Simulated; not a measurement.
# Phonons of NbC with PBEsol and PBE

Niobocarbide (NbC) in the cubic space group Fm3̄m. Each set was computed at the lattice constants that its functional gives at zero pressure. Both runs share their settings: phonons by linear response on a 4 × 4 × 4 mesh of wavevectors (a plane-wave cutoff of 420 eV and 16 × 16 × 16 k-points).

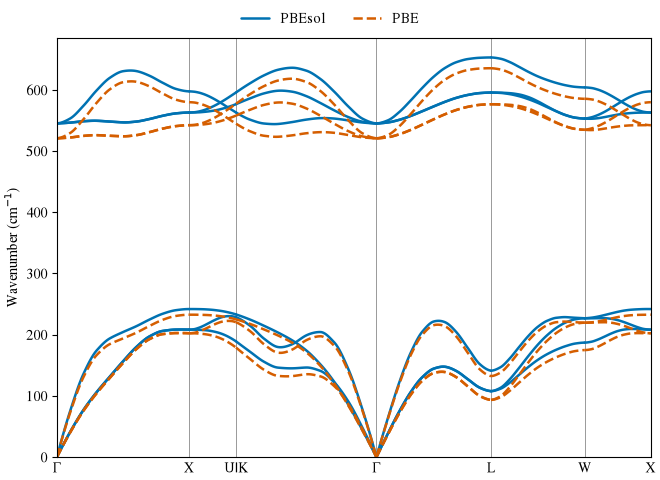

| functional | lattice constants | highest frequency on the path |
| --- | --- | --- |
| PBEsol | a = 4.450 Å | 653 cm⁻¹ |
| PBE | a = 4.485 Å | 635 cm⁻¹ |

The larger the cell, the lower the top of the spectrum: from PBEsol to PBE the volume grows by 2.4 % and the highest frequency falls by 2.7 %. At X the lowest branch lies at 208 cm⁻¹ (PBEsol) and 202 cm⁻¹ (PBE).

Run times and hardware (DFPT phonons, NbC, 2 atoms, k-mesh 16×16×16, cutoff 420 eV, q-mesh 4×4×4), on shared hosts:

| level | hardware | wall time |
| --- | --- | --- |
| PBEsol | 4 threads of Arm Neoverse V2 | 3.6 min |
| PBE | 4 threads of Intel Xeon 6975P-C (Granite Rapids) | 2.2 min |
